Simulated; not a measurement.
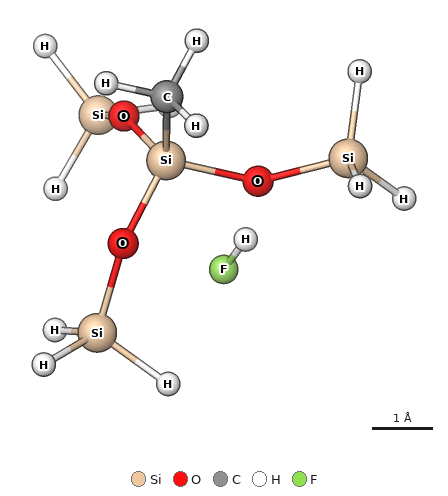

*The starting structure (ball-and-stick view, seen at a tilt).*

Bond lengths as drawn: C–H 1.09 Å, C–Si 1.84 Å, F–H 0.94 Å, H–Si 1.48 Å and O–Si 1.61 to 1.66 Å.

**Run report: CH₁₃FO₃Si₄, nudged elastic band (part 1 of 2)**

The run: nudged elastic band of CH₁₃FO₃Si₄. Method and program: RKS PBE0-D4/def2-SVP.

Input file
```yaml
crystal:
  periodic: [false, false, false]
  atoms:
    - {symbol: Si, position_ang: [0.155093, 0.168146, 0.683895]}
    - {symbol: O, position_ang: [1.005061, -0.607873, -0.516592]}
    - {symbol: Si, position_ang: [2.507941, -1.277555, -0.684386]}
    - {symbol: O, position_ang: [-0.196320, 1.645807, 0.138489]}
    - {symbol: Si, position_ang: [-0.870055, 2.604825, -1.012133]}
    - {symbol: O, position_ang: [-1.186940, -0.688881, 0.944754]}
    - {symbol: Si, position_ang: [-2.556206, -1.389596, 0.369252]}
    - {symbol: C, position_ang: [1.166371, 0.269654, 2.217879]}
    - {symbol: H, position_ang: [-0.065214, -0.610567, -1.819329]}
    - {symbol: F, position_ang: [-0.816413, -0.485504, -2.373531]}
    - {symbol: H, position_ang: [2.682681, -2.375088, 0.299464]}
    - {symbol: H, position_ang: [2.596752, -1.803816, -2.065134]}
    - {symbol: H, position_ang: [3.548483, -0.243723, -0.457282]}
    - {symbol: H, position_ang: [-0.057789, 2.553775, -2.251806]}
    - {symbol: H, position_ang: [-2.262624, 2.180742, -1.291276]}
    - {symbol: H, position_ang: [-0.868829, 3.990207, -0.479008]}
    - {symbol: H, position_ang: [-3.356829, -0.408749, -0.401339]}
    - {symbol: H, position_ang: [-3.334534, -1.853601, 1.545057]}
    - {symbol: H, position_ang: [-2.209398, -2.553497, -0.481746]}
    - {symbol: H, position_ang: [2.087201, 0.832256, 2.047330]}
    - {symbol: H, position_ang: [1.428659, -0.725475, 2.584482]}
    - {symbol: H, position_ang: [0.602810, 0.778715, 3.002762]}
basis:
  gaussian: {orbitals: def2-SVP}
hamiltonian: {xc: pbe0, dispersion: d4}
neb:
  images: 5
  climbing: true
  max_iterations: 40
  initial_path: idpp
  final_atoms:
    - {symbol: Si, position_ang: [0.219922, 1.075040, 0.279577]}
    - {symbol: O, position_ang: [1.057145, -2.066269, -1.489850]}
    - {symbol: Si, position_ang: [2.071472, -2.809171, -0.429362]}
    - {symbol: O, position_ang: [-0.711396, 2.338153, -0.104550]}
    - {symbol: Si, position_ang: [-2.109113, 2.857786, -0.787996]}
    - {symbol: O, position_ang: [-0.666404, -0.234518, 0.577238]}
    - {symbol: Si, position_ang: [-1.701730, -1.436984, 0.151074]}
    - {symbol: C, position_ang: [1.343680, 1.466836, 1.673842]}
    - {symbol: H, position_ang: [1.183096, -1.120513, -1.617724]}
    - {symbol: F, position_ang: [1.111649, 0.753358, -1.023685]}
    - {symbol: H, position_ang: [1.589079, -4.203124, -0.292951]}
    - {symbol: H, position_ang: [3.479055, -2.810740, -0.914135]}
    - {symbol: H, position_ang: [2.050064, -2.141665, 0.903872]}
    - {symbol: H, position_ang: [-1.845280, 3.309602, -2.176118]}
    - {symbol: H, position_ang: [-3.103912, 1.753333, -0.805922]}
    - {symbol: H, position_ang: [-2.630464, 3.987702, 0.018037]}
    - {symbol: H, position_ang: [-2.972977, -1.215278, 0.887484]}
    - {symbol: H, position_ang: [-1.125642, -2.740383, 0.555517]}
    - {symbol: H, position_ang: [-1.968953, -1.405047, -1.306611]}
    - {symbol: H, position_ang: [1.962886, 2.335405, 1.441167]}
    - {symbol: H, position_ang: [1.998988, 0.619285, 1.885303]}
    - {symbol: H, position_ang: [0.768736, 1.687391, 2.575598]}
```

Command:
```bash
dft run in.yaml --threads 5 --pin off --events-out ev --progress --plain --max-ram 66560MiB --backend cuda --devices 0, --max-vram 37GiB
```

Log
```
Functional definition: PBE0
  name "PBE0"
  cite "Adamo & Barone, J. Chem. Phys. 110, 6158 (1999) doi:10.1063/1.478522"
  cite "Perdew, Burke & Ernzerhof, Phys. Rev. Lett. 77, 3865 (1996) doi:10.1103/PhysRevLett.77.3865"
  parent pbe
  parameter a = 0.25
  parameter kappa = 0.804
  parameter beta = 0.06672455060314922
  exchange = (1 - a)*pbe_x(kappa = kappa, mu = beta*pi^2/3) + a*exact_x
  correlation = pbe_c(beta = beta)
2120 factors; integrals over basis functions are off by at most 4.9e-4 eV
mean field evaluation 1: about -41570.4575 eV, gradient 8.4e1 eV
mean field evaluation 2: about -41559.5967 eV, gradient 1.1e2 eV
mean field evaluation 4: about -41582.8435 eV, gradient 3.6e0 eV
mean field evaluation 8: about -41582.8794 eV, gradient 6.0e-2 eV
mean field -41582.87944210 eV, -1528.1426336090 hartree, gradient 3.6e-5 eV, S^2 0.000000; 0 other end points of the search recorded, 0 dependent functions left out
the calculation of the forces begins
reference -41582.87948515 eV, -1528.1426351912 hartree; 54, 54 occupied and 153, 153 virtual orbitals, 2120 factors
2121 factors; integrals over basis functions are off by at most 1.0e-3 eV
mean field evaluation 16: about -41570.0407 eV, gradient 8.5e1 eV
mean field -41583.02057613 eV, -1528.1478201892 hartree, gradient 3.9e-5 eV, S^2 0.000000; 0 other end points of the search recorded, 0 dependent functions left out
[... from here on the field's lines of each further geometry are left out, up to the last ...]
WARN: NEB end point (image 0): max|allowed force component| = 6.279e-1 eV/Å (the criterion of neb.relax_end_points is 1.000e-2). That is over neb.f_tol: it is no minimum, so the barrier can be far off. Relax it first
WARN: NEB end point (image 6): max|allowed force component| = 7.683e-1 eV/Å (the criterion of neb.relax_end_points is 1.000e-2). That is over neb.f_tol: it is no minimum, so the barrier can be far off. Relax it first
NEB iter   1: max|band force component| = 4.175e0 eV/Å  barrier→ = 4.3923 eV  barrier← = 4.5001 eV  Δτ_max = 0.2000 Å  (195 SCF iters)
NEB iter   2: max|band force component| = 2.890e0 eV/Å  barrier→ = 2.9331 eV  barrier← = 3.0409 eV  Δτ_max = 0.2000 Å  (147 SCF iters)
NEB iter   3: max|band force component| = 4.093e0 eV/Å  barrier→ = 1.9475 eV  barrier← = 2.0553 eV  Δτ_max = 0.1018 Å  (157 SCF iters)
NEB iter   4: max|band force component| = 1.099e0 eV/Å  barrier→ = 1.3329 eV  barrier← = 1.4407 eV  Δτ_max = 0.2000 Å  (142 SCF iters)
NEB iter   5: max|band force component| = 5.450e0 eV/Å  barrier→ = 1.1443 eV  barrier← = 1.2521 eV  Δτ_max = 0.1001 Å  (146 SCF iters)
NEB iter   6: max|band force component| = 5.718e-1 eV/Å  barrier→ = 0.6558 eV  barrier← = 0.7636 eV  Δτ_max = 0.1044 Å  (144 SCF iters)
NEB iter   7: max|band force component| = 4.748e-1 eV/Å  barrier→ = 0.5589 eV  barrier← = 0.6667 eV  CI = image 3  Δτ_max = 0.2000 Å  (140 SCF iters)
NEB iter   8: max|band force component| = 9.386e-1 eV/Å  barrier→ = 1.0330 eV  barrier← = 1.1408 eV  CI = image 3  Δτ_max = 0.0991 Å  (140 SCF iters)
NEB iter   9: max|band force component| = 8.943e-1 eV/Å  barrier→ = 1.0312 eV  barrier← = 1.1390 eV  CI = image 3  Δτ_max = 0.2000 Å  (140 SCF iters)
NEB iter  10: max|band force component| = 1.146e0 eV/Å  barrier→ = 1.1728 eV  barrier← = 1.2807 eV  CI = image 3  Δτ_max = 0.1004 Å  (144 SCF iters)
NEB iter  11: max|band force component| = 1.196e0 eV/Å  barrier→ = 1.2029 eV  barrier← = 1.3107 eV  CI = image 3  Δτ_max = 0.1399 Å  (142 SCF iters)
NEB iter  12: max|band force component| = 7.168e-1 eV/Å  barrier→ = 1.1675 eV  barrier← = 1.2753 eV  CI = image 3  Δτ_max = 0.0516 Å  (140 SCF iters)
NEB iter  13: max|band force component| = 5.447e-1 eV/Å  barrier→ = 1.1199 eV  barrier← = 1.2277 eV  CI = image 3  Δτ_max = 0.1991 Å  (144 SCF iters)
NEB iter  14: max|band force component| = 3.041e-1 eV/Å  barrier→ = 1.0763 eV  barrier← = 1.1842 eV  CI = image 3  Δτ_max = 0.1832 Å  (142 SCF iters)
NEB iter  15: max|band force component| = 2.875e-1 eV/Å  barrier→ = 1.0465 eV  barrier← = 1.1543 eV  CI = image 3  Δτ_max = 0.0928 Å  (141 SCF iters)
NEB iter  16: max|band force component| = 2.067e-1 eV/Å  barrier→ = 1.0236 eV  barrier← = 1.1314 eV  CI = image 3  Δτ_max = 0.0929 Å  (141 SCF iters)
NEB iter  17: max|band force component| = 1.848e-1 eV/Å  barrier→ = 1.0043 eV  barrier← = 1.1122 eV  CI = image 3  Δτ_max = 0.0930 Å  (141 SCF iters)
NEB iter  18: max|band force component| = 1.886e-1 eV/Å  barrier→ = 0.9882 eV  barrier← = 1.0960 eV  CI = image 3  Δτ_max = 0.0463 Å  (141 SCF iters)
NEB iter  19: max|band force component| = 1.658e-1 eV/Å  barrier→ = 0.9815 eV  barrier← = 1.0893 eV  CI = image 3  Δτ_max = 0.0464 Å  (144 SCF iters)
NEB iter  20: max|band force component| = 1.306e-1 eV/Å  barrier→ = 0.9756 eV  barrier← = 1.0834 eV  CI = image 3  Δτ_max = 0.0465 Å  (143 SCF iters)
NEB iter  21: max|band force component| = 1.252e-1 eV/Å  barrier→ = 0.9699 eV  barrier← = 1.0777 eV  CI = image 3  Δτ_max = 0.0463 Å  (138 SCF iters)
NEB iter  22: max|band force component| = 1.184e-1 eV/Å  barrier→ = 0.9644 eV  barrier← = 1.0722 eV  CI = image 3  Δτ_max = 0.0465 Å  (136 SCF iters)
NEB iter  23: max|band force component| = 1.102e-1 eV/Å  barrier→ = 0.9590 eV  barrier← = 1.0668 eV  CI = image 3  Δτ_max = 0.0465 Å  (139 SCF iters)
NEB iter  24: max|band force component| = 1.006e-1 eV/Å  barrier→ = 0.9540 eV  barrier← = 1.0618 eV  CI = image 3  Δτ_max = 0.0464 Å  (136 SCF iters)
NEB iter  25: max|band force component| = 9.038e-2 eV/Å  barrier→ = 0.9494 eV  barrier← = 1.0572 eV  CI = image 3  Δτ_max = 0.0930 Å  (139 SCF iters)
NEB iter  26: max|band force component| = 6.741e-2 eV/Å  barrier→ = 0.9424 eV  barrier← = 1.0502 eV  CI = image 3  Δτ_max = 0.0814 Å  (142 SCF iters)
NEB iter  27: max|band force component| = 8.235e-2 eV/Å  barrier→ = 0.9393 eV  barrier← = 1.0471 eV  CI = image 3  Δτ_max = 0.0408 Å  (143 SCF iters)
NEB iter  28: max|band force component| = 7.743e-2 eV/Å  barrier→ = 0.9381 eV  barrier← = 1.0459 eV  CI = image 3  Δτ_max = 0.0408 Å  (137 SCF iters)
NEB iter  29: max|band force component| = 6.310e-2 eV/Å  barrier→ = 0.9367 eV  barrier← = 1.0445 eV  CI = image 3  Δτ_max = 0.0408 Å  (137 SCF iters)
NEB iter  30: max|band force component| = 5.773e-2 eV/Å  barrier→ = 0.9354 eV  barrier← = 1.0432 eV  CI = image 3  Δτ_max = 0.0408 Å  (137 SCF iters)
the calculation of the forces begins
reference -41582.74105036 eV, -1528.1375478065 hartree; 54, 54 occupied and 153, 153 virtual orbitals, 2121 factors
these checks for a lower state are left out or cut short: stability, starts, cluster_reference, orbital_swaps, neighbouring_geometries, increment
2123 factors; integrals over basis functions are off by at most 6.3e-4 eV
mean field evaluation 1728: about -41582.0001 eV, gradient 1.0e-1 eV
mean field -41582.00017607 eV, -1528.1103211786 hartree, gradient 2.4e-6 eV, S^2 0.000000; 0 other end points of the search recorded, 0 dependent functions left out
the calculation of the forces begins
reference -41582.00022065 eV, -1528.1103228170 hartree; 54, 54 occupied and 153, 153 virtual orbitals, 2123 factors
NEB iter  31: max|band force component| = 3.662e-2 eV/Å  barrier→ = 0.9343 eV  barrier← = 1.0421 eV  CI = image 3  CI's point: of a kind that is not told: the force calls were inconclusive, a negative curvature could not be distinguished from the path's own, the only one lies far off the path, or fixed occupations may fill a level only in part  Δτ_max = 0.0000 Å  (1670 SCF iters)
```

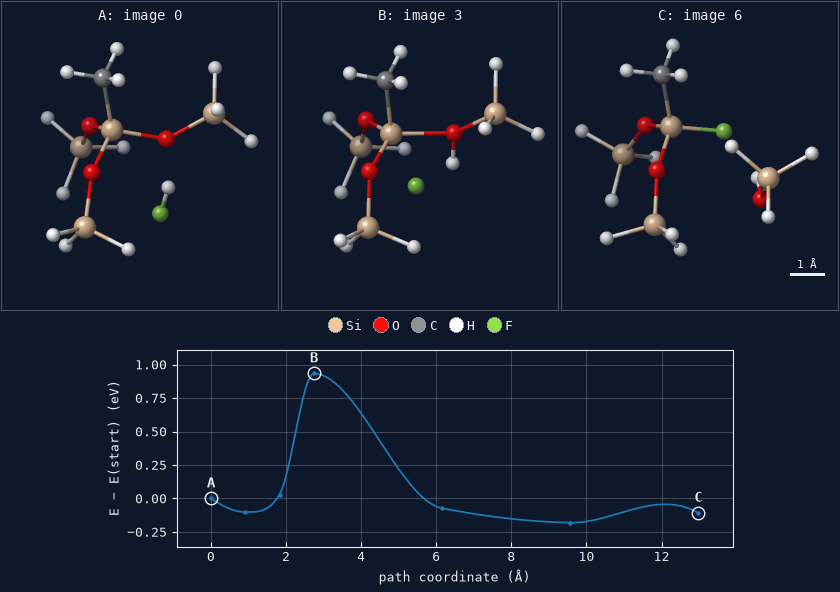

*Images of the last band (counted from 0; ball-and-stick, seen at a tilt) above the energy along the path; the line is a cubic interpolation that uses the forces.*

The highest image is number 3, 0.934 eV above the start and 1.042 eV above the end (the climbing image); the end lies 0.108 eV below the start. The path is 12.98 Å long. The band converged in 31 iterations. The end points carry forces over 0.1 eV/Å, so they aren't fully relaxed minima and the barriers are approximate.

```
WARN: NEB end point (image 6): the path dips 0.072791 eV below it before the top, so the barrier from the dip is that much higher. The path crosses a lower well, or the end point is a saddle point, which neb.relax_end_points tests for
Total energy: -41582.53487364 eV, -1528.1299709519 hartree
Atom 0 at     0.035930     0.359506     0.397533 Å, force    -0.014592    -0.006921    -0.025435 eV/Å
Atom 1 at     1.192715    -0.685119    -0.642770 Å, force    -0.037253     0.010304    -0.007389 eV/Å
Atom 2 at     2.453699    -1.799344    -0.345013 Å, force     0.016925    -0.007949     0.001447 eV/Å
Atom 3 at    -0.181870     1.925829    -0.070625 Å, force    -0.004444     0.001034    -0.017253 eV/Å
Atom 4 at    -0.985241     2.639343    -1.356623 Å, force     0.020535     0.000296     0.006120 eV/Å
Atom 5 at    -1.176586    -0.519264     1.094087 Å, force    -0.002187    -0.004818     0.001732 eV/Å
Atom 6 at    -2.533438    -1.283950     0.480075 Å, force    -0.001515     0.011584    -0.002106 eV/Å
Atom 7 at     1.245743     0.553510     1.804990 Å, force     0.005142    -0.005945     0.006330 eV/Å
Atom 8 at     0.422022    -0.717071    -1.358147 Å, force     0.030159    -0.003546     0.001146 eV/Å
Atom 9 at    -0.799194    -0.118070    -1.336909 Å, force    -0.000012     0.006403     0.026426 eV/Å
Atom 10 at     2.001480    -2.780045     0.676980 Å, force     0.001415     0.003641    -0.001730 eV/Å
Atom 11 at     2.717118    -2.463519    -1.648433 Å, force    -0.001309     0.002517     0.000758 eV/Å
Atom 12 at     3.630483    -1.028817     0.127485 Å, force    -0.002759     0.003655    -0.001717 eV/Å
Atom 13 at    -0.286064     2.369946    -2.646058 Å, force    -0.000542    -0.007725    -0.005449 eV/Å
Atom 14 at    -2.410947     2.213564    -1.432561 Å, force     0.000878     0.005529     0.002200 eV/Å
Atom 15 at    -0.934682     4.108853    -1.099526 Å, force    -0.008275    -0.001281     0.005315 eV/Å
Atom 16 at    -3.425909    -0.346952    -0.256994 Å, force    -0.001298     0.001811    -0.001579 eV/Å
Atom 17 at    -3.271037    -1.817398     1.662791 Å, force     0.002970    -0.004536    -0.000194 eV/Å
Atom 18 at    -2.149732    -2.434848    -0.390311 Å, force    -0.003033    -0.003714     0.006662 eV/Å
Atom 19 at     2.160111     1.077715     1.487729 Å, force     0.000956     0.001150     0.002298 eV/Å
Atom 20 at     1.521693    -0.412181     2.258424 Å, force     0.000327    -0.000407     0.002053 eV/Å
Atom 21 at     0.773609     1.158511     2.593679 Å, force    -0.002087    -0.001084     0.000363 eV/Å
Dipole moment:     0.677154    -0.498295    -0.110119 e Å
```

The run behind this (22 atoms in its input) needed 4.4 min (wall time) on one NVIDIA H100 GPU, with 5 threads of AMD EPYC 7R13. The host and GPU were shared with other jobs. The program was a development build.
